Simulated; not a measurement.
# Geometry relaxation, with input and output: Se (part 1 of 2)

System: Se (R-3m, 1 atom in the cell).
Method: DFT r2SCAN, scalar-relativistic, plane waves, PAW, no spin polarisation.

The structure derives from an entry of the Crystallography Open Database.

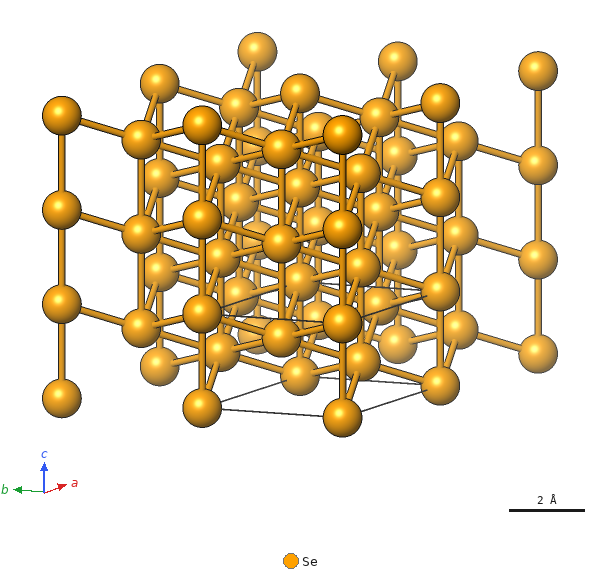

**Figure 1.** The structure as given in the input (ball-and-stick view of the cell 3 times as large as that of the calculation, set on its symmetry axes, repeated 2 × 2 × 3, seen at an oblique angle).

**The input**
```yaml
crystal:
  lattice:
    - [1.925, 1.1113992682, 0.8816666667]
    - [-1.925, 1.1113992682, 0.8816666667]
    - [0.0, -2.2227985364, 0.8816666667]
  atoms:
    - { symbol: Se, position: [0.0, 0.0, 0.0] }
basis:
  ecutwfc: 500
kpoints:
  mp_grid: { grid: [9, 9, 9] }
hamiltonian:
  xc: r2scan
scf:
  occupations: { method: gaussian, width: 0.1 }
output:
  forces: true
  stress: true
  eigenvalues: true
relax:
  adjacent_minimum: "off"
  f_tol: 0.05
  max_steps: 60
  cell: { stress_tol: 1.1, p_target: 110.0 }
```

Run as:
```bash
dft run input.yaml --threads 1 --pin off --max-ram 2560MiB --backend cpu --events-out ev --progress --plain --runs-dir out
```

**What the program printed**
```
Engine: dft, x86_64-unknown-linux-gnu
Pseudopotentials: kind: paw
Pseudopotential: Se, paw, valence charge 16, recommended cutoff 500 eV (meta_gga), Se.paw
Functional definition: r2SCAN
  parameter k0 = 0.174
  parameter k1 = 0.065
  parameter a1 = 4.9479
  exchange = r2scan_x(k0 = k0, k1 = k1, a1 = a1)
  correlation = r2scan_c
Crystal: 1 atoms, lattice volume = 11.318 Å³
Basis set: ecut = 500 eV, 285 PW (Γ), exchange–correlation on 72×72×72 points (64 copies of the dense FFT grid, shifted against one another)
Bands: 12, of which v1, the nominal top of the filled ones, is band 8 counted from 1 (7 counted from 0)
Symmetry: 12 space group operations
Space group: R-3m (ITA 166), of the structure as read, at distance tolerance 2.2e-5 Å
k-points: 85 of 729
Non-local potential: Se, projectors of the file, l = 0: 2, l = 1: 2, l = 2: 3, l = 3: 1
PAW form: soft (Blöchl's): semilocal exchange-correlation on the pseudo side does not see the compensation charge
PAW frozen core: Se, regenerated for the run's functional (the file was generated under x = pbe(κ = 0.804, μ = 0.2195149727645171), c = pbe(β = 0.06672455060314922))
PAW one-centre angular grid: Se, 590 points (default); XC on 160 Gauss nodes
Initial density: superposition of atomic densities (neutral atoms: chi_scale 0, normalization atom), corrected by the library's trained network
Initial wavefunctions: pseudopotential atomic-orbital guess
Functional: x = r2scan, c = r2scan; τ floored in thin density (d = 2e-4 eV/Å³)
SCF iter   1: F=—  HF=-5474.653314 eV  |F-HF|=—  |Δ(HF+E_count)|=         —  Δρ=1.26e-2  dr2=7.69e-3  dr2_τ=2.22e-2  ethr=1.77e-3  ⟨swp⟩=6.0  Hψ=6073  notcnv=0
preconditioner: auto → none  [metal: Δε(μ)=0.042 eV  Ē_g=21.106 eV  σ=0.100 eV  W_gap=0.23  n_scr=0 (ndim 8)  ℏωp=27.0 eV  f_vac=0.000  D(μ)=0.76/eV (n_scr^D=12)]
SCF iter   2: F=—  HF=-5474.720835 eV  |F-HF|=—  |Δ(HF+E_count)|=   6.75e-2  Δρ=8.04e-3  dr2=3.16e-3  dr2_τ=3.36e-5  ethr=4.81e-5  ⟨swp⟩=2.6  Hψ=2685  notcnv=0  defer=16
SCF iter   3: F=—  HF=-5474.723526 eV  |F-HF|=—  |Δ(HF+E_count)|=   2.69e-3  Δρ=1.24e-3  dr2=8.09e-5  dr2_τ=3.53e-6  ethr=1.97e-5  ⟨swp⟩=2.0  Hψ=1556  notcnv=0  defer=16
SCF iter   4: F=—  HF=-5474.723580 eV  |F-HF|=—  |Δ(HF+E_count)|=   5.38e-5  Δρ=2.15e-4  dr2=2.04e-6  dr2_τ=2.10e-7  ethr=5.05e-7  ⟨swp⟩=2.0  Hψ=1685  notcnv=0  defer=16
SCF iter   5: F=—  HF=-5474.723580 eV  |F-HF|=—  |Δ(HF+E_count)|=   1.18e-7  Δρ=5.81e-5  dr2=1.21e-7  dr2_τ=6.81e-9  ethr=1.28e-8  ⟨swp⟩=2.0  Hψ=1613  notcnv=0  defer=16
SCF iter   6: F=-5474.723580 eV  HF=-5474.723580 eV  |F-HF|=3.60e-9  |Δ(HF+E_count)|=   1.73e-7  Δρ=5.51e-6  dr2=1.31e-9  dr2_τ=1.06e-10  ethr=6.25e-10  ⟨swp⟩=5.5  Hψ=4365  notcnv=0
SCF 1 converged in 6 iterations: F = -5474.723580 eV  dr2 = 1.31e-9
  greatest PAW one-centre occupation: 1.000 electrons in one spin orbital (limit 2), on the Se atom at site 0 (counted from 0), in its partial waves of l = 2
relax step   1: F+E_penalty+E_count = -5474.72358003 eV  Δ(F+E_penalty+E_count) = +0.000e0 eV  max|allowed force component| = 0.000e0 eV/Å  Δτ_max = 0.0000 Å  P = +159.955 GPa  Ω = 11.318 Å³  (6 SCF iters, dr2 threshold 1.00e-7 eV, accepted)
Crystal: 1 atoms, lattice volume = 12.518 Å³
Basis set: ecut = 500 eV, 321 PW (Γ), exchange–correlation on 72×72×72 points (64 copies of the dense FFT grid, shifted against one another)
Initial density: handed on by an earlier stage of this run
Initial wavefunctions: those handed on with the density
iter 1 solved again at ethr=4.69e-6 eV; its pass at ethr=3.10e-3 eV (dr2=7.50e-4 eV) is discarded
SCF iter   1: F=—  HF=-5475.656258 eV  |F-HF|=—  |Δ(HF+E_count)|=         —  Δρ=3.58e-3  dr2=7.46e-4  dr2_τ=1.99e-2  ethr=4.69e-6  ⟨swp⟩=1.9  Hψ=8491  notcnv=0
preconditioner: auto → none  [metal: Δε(μ)=0.105 eV  Ē_g=19.864 eV  σ=0.100 eV  W_gap=0.47  n_scr=0 (ndim 8)  ℏωp=25.7 eV  f_vac=0.000  D(μ)=0.53/eV (n_scr^D=0)]
SCF iter   2: F=—  HF=-5475.719387 eV  |F-HF|=—  |Δ(HF+E_count)|=   6.31e-2  Δρ=3.49e-3  dr2=8.79e-4  dr2_τ=1.91e-5  ethr=4.66e-6  ⟨swp⟩=2.0  Hψ=2040  notcnv=0
SCF iter   3: F=—  HF=-5475.719918 eV  |F-HF|=—  |Δ(HF+E_count)|=   5.31e-4  Δρ=1.05e-3  dr2=7.22e-5  dr2_τ=1.57e-6  ethr=4.66e-6  ⟨swp⟩=3.0  Hψ=1709  notcnv=0
SCF iter   4: F=—  HF=-5475.720013 eV  |F-HF|=—  |Δ(HF+E_count)|=   9.42e-5  Δρ=3.72e-4  dr2=1.42e-5  dr2_τ=6.52e-7  ethr=4.51e-7  ⟨swp⟩=2.2  Hψ=1625  notcnv=0
SCF iter   5: F=—  HF=-5475.720013 eV  |F-HF|=—  |Δ(HF+E_count)|=   4.70e-7  Δρ=6.74e-5  dr2=4.01e-7  dr2_τ=1.09e-8  ethr=8.86e-8  ⟨swp⟩=2.0  Hψ=1677  notcnv=0
SCF iter   6: F=-5475.720014 eV  HF=-5475.720014 eV  |F-HF|=5.99e-9  |Δ(HF+E_count)|=   3.74e-7  Δρ=1.66e-5  dr2=2.25e-8  dr2_τ=9.84e-10  ethr=6.25e-10  ⟨swp⟩=5.2  Hψ=4979  notcnv=0
SCF 2 converged in 6 iterations: F = -5475.720014 eV  dr2 = 2.25e-8
relax step   2: F+E_penalty+E_count = -5475.72001358 eV  Δ(F+E_penalty+E_count) = -9.964e-1 eV  max|allowed force component| = 0.000e0 eV/Å  Δτ_max = 0.0000 Å  P = +106.768 GPa  Ω = 12.518 Å³  energy of the carried Pulay correction = -3.230e-4 eV  (6 SCF iters, dr2 threshold 1.00e-7 eV, accepted)
Crystal: 1 atoms, lattice volume = 12.475 Å³
Basis set: ecut = 500 eV, 315 PW (Γ), exchange–correlation on 72×72×72 points (64 copies of the dense FFT grid, shifted against one another)
iter 1 solved again at ethr=3.52e-7 eV; its pass at ethr=3.10e-3 eV (dr2=5.63e-5 eV) is discarded
SCF iter   1: F=—  HF=-5475.696828 eV  |F-HF|=—  |Δ(HF+E_count)|=         —  Δρ=1.02e-3  dr2=5.76e-5  dr2_τ=1.56e-4  ethr=3.52e-7  ⟨swp⟩=2.5  Hψ=8008  notcnv=0
preconditioner: auto → none  [metal: Δε(μ)=0.076 eV  Ē_g=20.007 eV  σ=0.100 eV  W_gap=0.41  n_scr=0 (ndim 8)  ℏωp=25.8 eV  f_vac=0.000  D(μ)=0.59/eV (n_scr^D=6)]
SCF iter   2: F=—  HF=-5475.697063 eV  |F-HF|=—  |Δ(HF+E_count)|=   2.35e-4  Δρ=5.17e-4  dr2=1.40e-5  dr2_τ=3.23e-7  ethr=3.52e-7  ⟨swp⟩=3.0  Hψ=1705  notcnv=0
SCF iter   3: F=—  HF=-5475.697074 eV  |F-HF|=—  |Δ(HF+E_count)|=   1.11e-5  Δρ=7.87e-5  dr2=3.55e-7  dr2_τ=2.43e-8  ethr=8.75e-8  ⟨swp⟩=2.0  Hψ=1276  notcnv=0
SCF iter   4: F=-5475.697074 eV  HF=-5475.697074 eV  |F-HF|=6.19e-8  |Δ(HF+E_count)|=   3.94e-7  Δρ=1.89e-5  dr2=1.93e-8  dr2_τ=2.21e-9  ethr=6.25e-10  ⟨swp⟩=5.6  Hψ=5032  notcnv=0
SCF 3 converged in 4 iterations: F = -5475.697074 eV  dr2 = 1.93e-8
relax step   3: F+E_penalty+E_count = -5475.69707424 eV  Δ(F+E_penalty+E_count) = +2.294e-2 eV  max|allowed force component| = 0.000e0 eV/Å  Δτ_max = 0.0000 Å  P = +109.177 GPa  Ω = 12.475 Å³  energy of the carried Pulay correction = -3.078e-4 eV  (4 SCF iters, dr2 threshold 1.00e-7 eV, accepted)
Crystal: 1 atoms, lattice volume = 12.464 Å³
iter 1 solved again at ethr=2.25e-7 eV; its pass at ethr=3.10e-3 eV (dr2=3.59e-5 eV) is discarded
SCF iter   1: F=—  HF=-5475.690831 eV  |F-HF|=—  |Δ(HF+E_count)|=         —  Δρ=7.96e-4  dr2=3.68e-5  dr2_τ=5.94e-5  ethr=2.25e-7  ⟨swp⟩=2.1  Hψ=7871  notcnv=0
preconditioner: auto → none  [metal: Δε(μ)=0.058 eV  Ē_g=20.029 eV  σ=0.100 eV  W_gap=0.30  n_scr=0 (ndim 8)  ℏωp=25.8 eV  f_vac=0.000  D(μ)=0.71/eV (n_scr^D=12)]
SCF iter   2: F=—  HF=-5475.690906 eV  |F-HF|=—  |Δ(HF+E_count)|=   7.48e-5  Δρ=3.82e-4  dr2=7.68e-6  dr2_τ=2.13e-7  ethr=2.25e-7  ⟨swp⟩=2.0  Hψ=1289  notcnv=0
SCF iter   3: F=—  HF=-5475.690911 eV  |F-HF|=—  |Δ(HF+E_count)|=   5.62e-6  Δρ=6.99e-5  dr2=2.98e-7  dr2_τ=1.81e-8  ethr=4.80e-8  ⟨swp⟩=2.2  Hψ=1341  notcnv=0
SCF iter   4: F=-5475.690911 eV  HF=-5475.690911 eV  |F-HF|=5.00e-8  |Δ(HF+E_count)|=   2.20e-7  Δρ=1.74e-5  dr2=1.64e-8  dr2_τ=1.45e-9  ethr=6.25e-10  ⟨swp⟩=5.6  Hψ=5120  notcnv=0
SCF 4 converged in 4 iterations: F = -5475.690911 eV  dr2 = 1.64e-8
relax step   4: F+E_penalty+E_count = -5475.69091147 eV  Δ(F+E_penalty+E_count) = +6.163e-3 eV  max|allowed force component| = 0.000e0 eV/Å  Δτ_max = 0.0000 Å  P = +110.374 GPa  Ω = 12.464 Å³  energy of the carried Pulay correction = -3.022e-4 eV  (4 SCF iters, dr2 threshold 1.00e-7 eV, accepted)
Crystal: 1 atoms, lattice volume = 12.490 Å³
iter 1 solved again at ethr=8.78e-7 eV; its pass at ethr=3.10e-3 eV (dr2=1.41e-4 eV) is discarded
SCF iter   1: F=—  HF=-5475.713024 eV  |F-HF|=—  |Δ(HF+E_count)|=         —  Δρ=1.65e-3  dr2=1.45e-4  dr2_τ=9.69e-5  ethr=8.78e-7  ⟨swp⟩=2.0  Hψ=7867  notcnv=0
preconditioner: auto → none  [insulator: Δε(μ)=0.139 eV  Ē_g=20.017 eV  σ=0.100 eV  W_gap=0.59  n_scr=0 (ndim 8)  ℏωp=25.7 eV  f_vac=0.000  D(μ)=0.44/eV (n_scr^D=0)  ε∞_Penn≈2.7]
SCF iter   2: F=—  HF=-5475.713180 eV  |F-HF|=—  |Δ(HF+E_count)|=   1.56e-4  Δρ=8.24e-4  dr2=3.40e-5  dr2_τ=8.37e-7  ethr=8.78e-7  ⟨swp⟩=2.0  Hψ=1209  notcnv=0
SCF iter   3: F=—  HF=-5475.713213 eV  |F-HF|=—  |Δ(HF+E_count)|=   3.36e-5  Δρ=1.08e-4  dr2=8.28e-7  dr2_τ=6.34e-8  ethr=2.13e-7  ⟨swp⟩=2.0  Hψ=1276  notcnv=0
SCF iter   4: F=-5475.713214 eV  HF=-5475.713214 eV  |F-HF|=1.56e-7  |Δ(HF+E_count)|=   7.27e-7  Δρ=3.21e-5  dr2=6.88e-8  dr2_τ=4.05e-9  ethr=6.25e-10  ⟨swp⟩=6.3  Hψ=5442  notcnv=0
SCF 5 converged in 4 iterations: F = -5475.713214 eV  dr2 = 6.88e-8
relax step   5: F+E_penalty+E_count = -5475.71321406 eV  Δ(F+E_penalty+E_count) = -2.230e-2 eV  max|allowed force component| = 0.000e0 eV/Å  Δτ_max = 0.0000 Å  P = +110.287 GPa  Ω = 12.490 Å³  energy of the carried Pulay correction = -3.056e-4 eV  (4 SCF iters, dr2 threshold 1.00e-7 eV, accepted)
Crystal: 1 atoms, lattice volume = 12.544 Å³
Basis set: ecut = 500 eV, 327 PW (Γ), exchange–correlation on 72×72×72 points (64 copies of the dense FFT grid, shifted against one another)
iter 1 solved again at ethr=7.09e-6 eV; its pass at ethr=3.10e-3 eV (dr2=1.13e-3 eV) is discarded
SCF iter   1: F=—  HF=-5475.756787 eV  |F-HF|=—  |Δ(HF+E_count)|=         —  Δρ=4.42e-3  dr2=1.13e-3  dr2_τ=8.93e-4  ethr=7.09e-6  ⟨swp⟩=2.0  Hψ=8616  notcnv=0
preconditioner: auto → none  [metal: Δε(μ)=0.063 eV  Ē_g=20.020 eV  σ=0.100 eV  W_gap=0.34  n_scr=0 (ndim 8)  ℏωp=25.7 eV  f_vac=0.000  D(μ)=0.60/eV (n_scr^D=6)]
SCF iter   2: F=—  HF=-5475.758221 eV  |F-HF|=—  |Δ(HF+E_count)|=   1.43e-3  Δρ=2.07e-3  dr2=2.29e-4  dr2_τ=5.20e-6  ethr=7.07e-6  ⟨swp⟩=2.0  Hψ=1273  notcnv=0
SCF iter   3: F=—  HF=-5475.758378 eV  |F-HF|=—  |Δ(HF+E_count)|=   1.56e-4  Δρ=3.45e-4  dr2=8.73e-6  dr2_τ=5.53e-7  ethr=1.43e-6  ⟨swp⟩=2.3  Hψ=1421  notcnv=0
SCF iter   4: F=—  HF=-5475.758383 eV  |F-HF|=—  |Δ(HF+E_count)|=   5.40e-6  Δρ=1.16e-4  dr2=9.81e-7  dr2_τ=3.94e-8  ethr=5.45e-8  ⟨swp⟩=2.0  Hψ=1675  notcnv=0
SCF iter   5: F=-5475.758385 eV  HF=-5475.758385 eV  |F-HF|=1.12e-9  |Δ(HF+E_count)|=   2.00e-6  Δρ=1.17e-5  dr2=9.78e-9  dr2_τ=5.14e-10  ethr=6.25e-10  ⟨swp⟩=4.9  Hψ=5544  notcnv=0
SCF 6 converged in 5 iterations: F = -5475.758385 eV  dr2 = 9.78e-9
relax step   6: F+E_penalty+E_count = -5475.75838490 eV  Δ(F+E_penalty+E_count) = -4.517e-2 eV  max|allowed force component| = 0.000e0 eV/Å  Δτ_max = 0.0000 Å  P = +111.538 GPa  Ω = 12.544 Å³  energy of the carried Pulay correction = -3.080e-4 eV  (5 SCF iters, dr2 threshold 1.00e-7 eV, accepted)
Crystal: 1 atoms, lattice volume = 12.599 Å³
iter 1 solved again at ethr=6.09e-7 eV; its pass at ethr=3.10e-3 eV (dr2=9.75e-5 eV) is discarded
```

The r2SCAN cell relaxation behind this took 16 s of wall time on one thread of Intel Xeon at 2.7 GHz, with a peak memory of 0.33 GiB. The host was shared with other jobs. The program was a development build.
